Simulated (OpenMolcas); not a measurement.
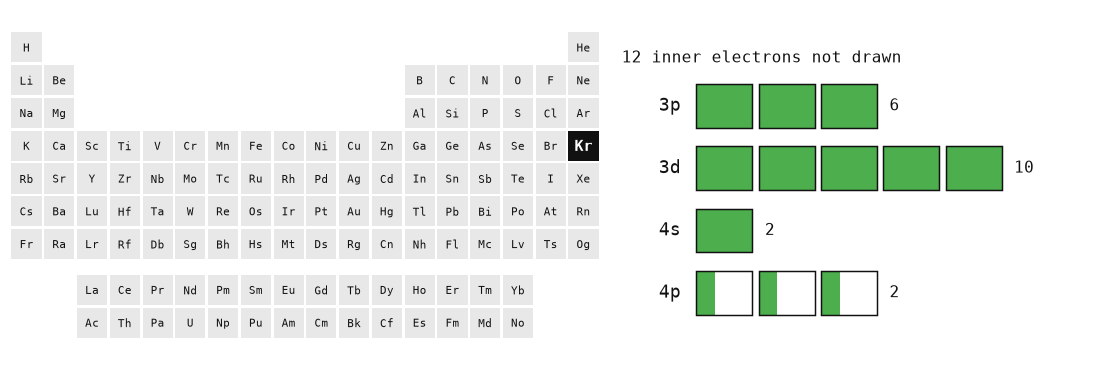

**Figure 1.** Left, the place of krypton in the periodic table; right, the outer shells of the leading configuration of the lowest level: a box for each of the 2l + 1 orbitals, shaded by the share of the shell that is filled, with the electron count at the right.

## Kr⁴⁺: multiconfigurational calculation

Kr⁴⁺. Computed at this level: state-averaged XMS-CASPT2, IPEA shift 0, imaginary shift 0.1 hartree, closed shells 3d 4s correlated, active space 2 electrons in the shell 4p, basis ANO-RCC-VDZP, DKH2 scalar Hamiltonian, spin-orbit coupling by RASSI with atomic mean-field integrals (OpenMolcas).

## The input
```
&GATEWAY
Coord
1

Kr 0.0 0.0 0.0
Basis=ANO-RCC-VDZP
Group=XYZ
NoMove
AngMom=0.0 0.0 0.0
AMFI
&SEWARD
&RASSCF
FileOrb=start.orb
Symmetry=1
Spin=3
nActEl=2 0 0
Inactive=9 6
Ras2=0 3
CIRoot=3 3 1
SDav=3
CIMx=300
Iter=120 100
PrWF=0.3
OrbListing=Nothing
MaxOrb=0
Atom
>>> COPY $Project.JobIph JOB001
&RASSCF
FileOrb=start.orb
Symmetry=1
Spin=1
nActEl=2 0 0
Inactive=9 6
Ras2=0 3
CIRoot=6 6 1
SDav=6
CIMx=300
Iter=120 100
PrWF=0.3
OrbListing=Nothing
MaxOrb=0
Atom
>>> COPY $Project.JobIph JOB002
&RASSI
NrOfJobIphs=2 3 6
1 2 3
1 2 3 4 5 6
IphNames
JOB001
JOB002
EJob
SpinOrbit
DIPRint=1.0
SOCoupling=1000.0
Subsets=2
MEES
Property=10
'ANGMOM' 1 'ANGMOM' 2 'ANGMOM' 3 'MLTPL  1' 1 'MLTPL  1' 2 'MLTPL  1' 3
'AMFI' 1 'AMFI' 2 'AMFI' 3 'MLTPL  2' 6
SOProperty=3
'ANGMOM' 1 'ANGMOM' 2 'ANGMOM' 3
>>> COPY JOB001 $Project.JobIph
&CASPT2
XMultistate=3 1 2 3
Frozen=3 6
IPEA=0.0
Imaginary=0.1
MaxIter=60
WThr=0.0 0.3 0.05
PrWF=0.5
NoMix
>>> COPY JOB002 $Project.JobIph
&CASPT2
XMultistate=6 1 2 3 4 5 6
Frozen=3 6
IPEA=0.0
Imaginary=0.1
MaxIter=60
WThr=0.0 0.3 0.05
PrWF=0.5
NoMix
```

The file start.orb holds starting orbitals from an earlier step. A driver script formed the levels outside the program, from RASSI's spin-orbit matrix and the CASPT2 energies (for multi-state variants, the effective Hamiltonian), averaged over the components of each term or state. The log and the time are those of the CASPT2 step.

Hardware: 1 CPU thread, shared host.

## The program's output (extracts)
```
--- CASPT2 ---
Orbital specifications:
      -----------------------

      Symmetry species                           1   2
                                                ag  au
      Frozen orbitals                            3   6
      Inactive orbitals                          6   0
      Active orbitals                            0   3
      Secondary orbitals                         6   3
      Deleted orbitals                           0   0
      Number of basis functions                 15  12
Type of calculation                        XMS-CASPT2
      Fock operator                              state-average
      IPEA shift                                 0.00
      Real shift                                 0.00
      Imaginary shift                            0.10
      The input orbitals will be transformed to quasi-canonical
      The input states will be rotated to diagonalize the Fock operator
Reference energy:       -2783.5817002596
      E2 (Non-variational):      -0.0707024299
      Shift correction:          -0.0001344070
      E2 (Variational):          -0.0708368369
      Total energy:           -2783.6525370965
      Residual norm:              0.0000001158
      Reference weight:           0.97195
      Contributions to the CASPT2 correlation energy
      Active & Virtual Only:         -0.0059519582
      One Inactive Excited:          -0.0404990068
      Two Inactive Excited:          -0.0242514649
Reference energy:       -2783.5817002596
      E2 (Non-variational):      -0.0707024299
      Shift correction:          -0.0001344070
      E2 (Variational):          -0.0708368369
      Total energy:           -2783.6525370965
      Residual norm:              0.0000001158
      Reference weight:           0.97195
      Contributions to the CASPT2 correlation energy
      Active & Virtual Only:         -0.0059519582
      One Inactive Excited:          -0.0404990068
      Two Inactive Excited:          -0.0242514649
::    XMS-CASPT2 Root  1     Total energy:  -2783.65253710
::    XMS-CASPT2 Root  2     Total energy:  -2783.65253710
::    XMS-CASPT2 Root  3     Total energy:  -2783.65253710
--- CASPT2 ---
Orbital specifications:
      -----------------------

      Symmetry species                           1   2
                                                ag  au
      Frozen orbitals                            3   6
      Inactive orbitals                          6   0
      Active orbitals                            0   3
      Secondary orbitals                         6   3
      Deleted orbitals                           0   0
      Number of basis functions                 15  12
Type of calculation                        XMS-CASPT2
      Fock operator                              state-average
      IPEA shift                                 0.00
      Real shift                                 0.00
      Imaginary shift                            0.10
      The input orbitals will be transformed to quasi-canonical
      The input states will be rotated to diagonalize the Fock operator
Reference energy:       -2783.5100401960
      E2 (Non-variational):      -0.0742620664
      Shift correction:          -0.0001428374
      E2 (Variational):          -0.0744049037
      Total energy:           -2783.5844450997
      Residual norm:              0.0000000334
      Reference weight:           0.97030
      Contributions to the CASPT2 correlation energy
      Active & Virtual Only:         -0.0067705465
      One Inactive Excited:          -0.0429261744
      Two Inactive Excited:          -0.0245653455
Reference energy:       -2783.5100401960
      E2 (Non-variational):      -0.0742620569
      Shift correction:          -0.0001428373
      E2 (Variational):          -0.0744048942
      Total energy:           -2783.5844450902
      Residual norm:              0.0000000328
      Reference weight:           0.97030
      Contributions to the CASPT2 correlation energy
      Active & Virtual Only:         -0.0067705468
      One Inactive Excited:          -0.0429261738
      Two Inactive Excited:          -0.0245653363
::    XMS-CASPT2 Root  1     Total energy:  -2783.58446665
::    XMS-CASPT2 Root  2     Total energy:  -2783.58444529
::    XMS-CASPT2 Root  3     Total energy:  -2783.58444509
::    XMS-CASPT2 Root  4     Total energy:  -2783.58444491
::    XMS-CASPT2 Root  5     Total energy:  -2783.58439927
::    XMS-CASPT2 Root  6     Total energy:  -2783.48979961
```

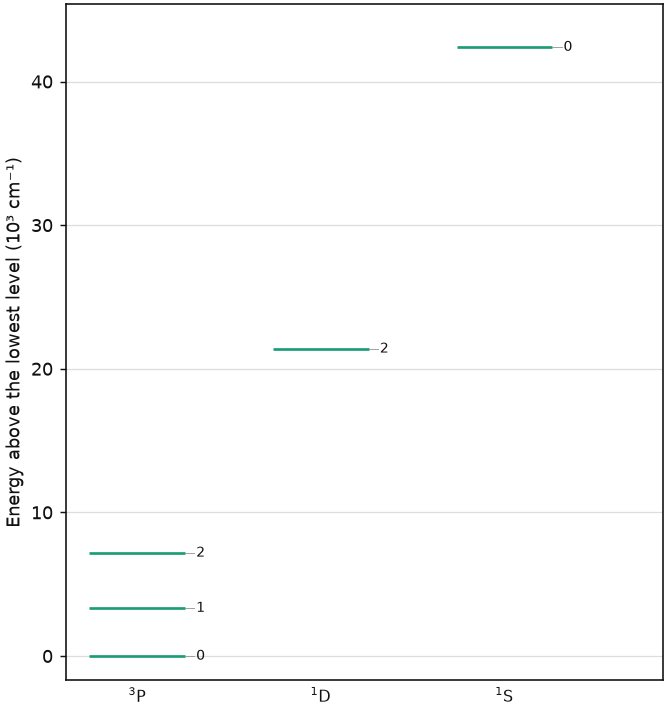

**Figure 2.** Level diagram of Kr V (Kr⁴⁺). The lowest level is 4p² ³P₀. The first excited level, 4p² ³P₁, lies at 3,340 cm⁻¹. The ground term spreads over 7,180 cm⁻¹ in the order J = 0, 1, 2, a normal multiplet. All levels drawn have even parity, so no electric dipole line joins them. The leading LS term holds 97 % of a level on average. Spin-orbit coupling puts the ground level 5,660 cm⁻¹ below the lowest spin-free term.

```tsv
Configuration	Level	E (cm⁻¹)
4p²	³P₀	0
4p²	³P₁	3,340
4p²	³P₂	7,184
4p²	¹D₂	21,390
4p²	¹S₀	42,400
```

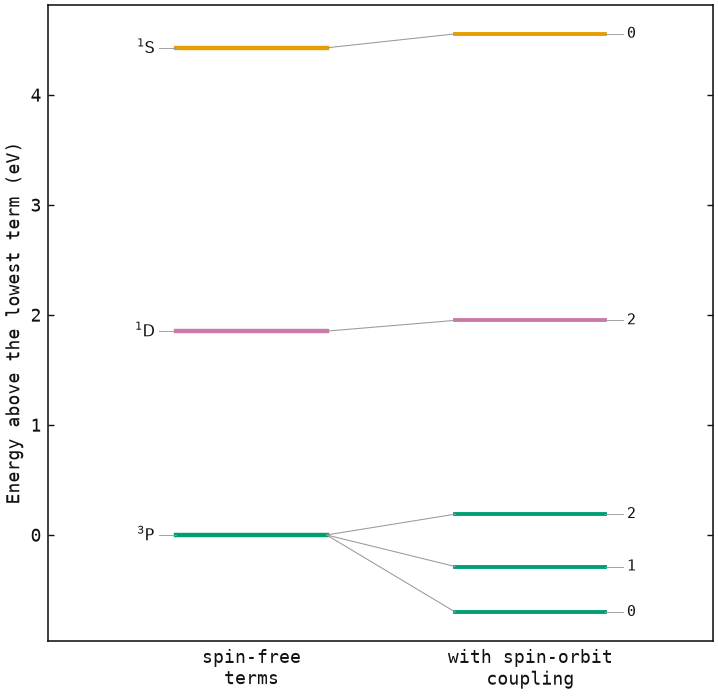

**Figure 3.** Terms of Kr V (Kr⁴⁺) without and with spin-orbit coupling; numbers at the right are J. ³P (at 0) splits over 0.891 eV into J = 0, 1, 2 from the bottom up (normal); ¹D (at 1.85 eV) gives the one level J = 2; ¹S (at 4.43 eV) gives the one level J = 0. The ground level lies 0.701 eV below the lowest term.

## Results in brief

- outcome: converged
- lowest level: 4p² ³P₀
- first excited level: 4p² ³P₁, 3,340 cm⁻¹ (measured: 3,743)
- energy of the lowest spin-free term: −2783.65254 hartree
- energy of the lowest spin-orbit level: −2783.67831 hartree
- CASPT2 correlation energy: −0.0708 hartree
- largest spread among components of a term: 14.8 cm⁻¹
- lowest reference weight: 0.968
- wall time: 0.53 s

## Remarks

Limits: small basis contracted for the neutral atom, rough for a high charge; closed s shell leaves the highest p terms too high; only configurations of the active space are included.
